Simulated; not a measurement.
# Heat capacity of NaCl from its phonons

NaCl, cubic, space group Fm3̄m (No. 225), a = 5.602 Å. The phonons behind the curve were computed with PBEsol from displaced atoms in supercells that cover a 6 × 6 × 6 mesh of wavevectors (a plane-wave cutoff of 420 eV and 6 × 6 × 6 k-points for the unit cell), at the computed lattice constants.

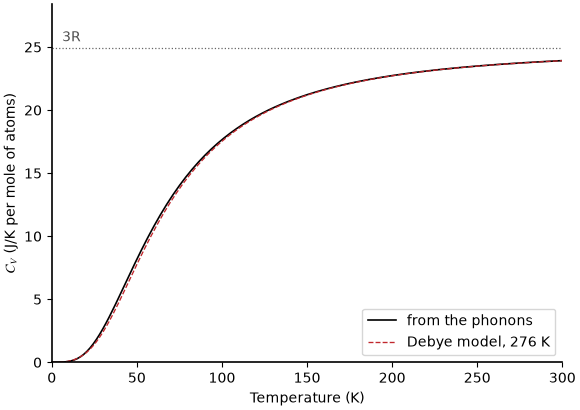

At 300 K the heat capacity is 23.9 J/K per mole of atoms, 96 % of the classical 3R = 24.9. Half of 3R is reached at 67 K and 90 % at 187 K. The highest phonon frequency is 255 cm⁻¹, which corresponds to 367 K: far below that temperature the stiffest modes are hardly excited. The dashed line is a Debye model with 276 K, taken from the second moment of the spectrum. It departs most near 45 K, where it is 0.4 J/K lower than the sum over the computed modes. The calculation is harmonic and at constant volume, so a measured heat capacity at constant pressure lies somewhat higher at high temperature.

Measured cost: 31 min on 4 threads of Arm Neoverse V1, shared host (finite-displacement phonons and thermal conductivity, PBEsol, NaCl, 2 atoms in the unit cell, k-mesh 6×6×6, cutoff 420 eV, q-mesh 6×6×6, third-order supercell 3×3×3, dense mesh 19×19×19).
